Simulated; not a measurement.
# How λ of TiAl₃ changes with the meshes

TiAl₃, tetragonal, space group I4/mmm (No. 139), with a = 3.845 Å and c = 8.621 Å. Computed with PBE. λ is the coupling constant of electrons and phonons, and the mesh of the coupling is the one on which the scattering of electrons was summed.

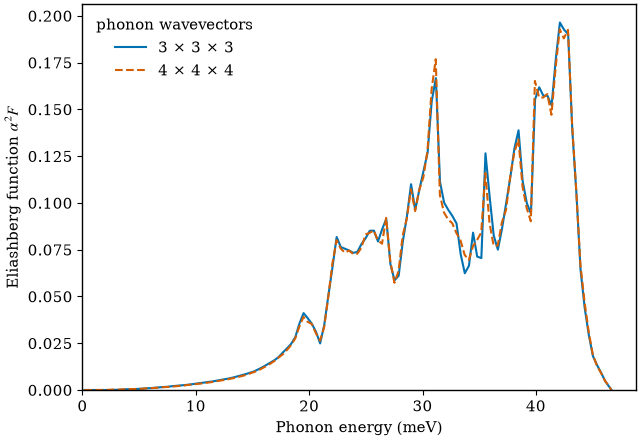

| phonon wavevectors | k-points | mesh of the coupling | λ | mean resistivity at 300 K (μΩ cm) |
| --- | --- | --- | --- | --- |
| 3 × 3 × 3 | 12 × 12 × 12 | 16 × 16 × 16 | 0.168 | 10.7 |
| 4 × 4 × 4 | 20 × 20 × 20 | 28 × 28 × 28 | 0.167 | 10.7 |

From the coarser to the finer set of meshes λ goes from 0.168 to 0.167, a change of 0.8 %. The meshes of electrons and phonons grow together, so the change belongs to both. How far the last value still is from that of endlessly fine meshes can't be read off these runs.

The run says nothing on whether this crystal structure is the stable one.

Run times and hardware (DFPT phonons and electron-phonon coupling, PBE, TiAl3, 4 atoms, cutoff 420 eV), all on 1 × NVIDIA GB200 (shared by up to 2 runs) with 16 threads of Arm Neoverse V2, shared host:

| k-mesh | q-mesh | dense mesh | wall time |
| --- | --- | --- | --- |
| 12×12×12 | 3×3×3 | 16×16×16 | 55 s |
| 20×20×20 | 4×4×4 | 28×28×28 | 5 min |
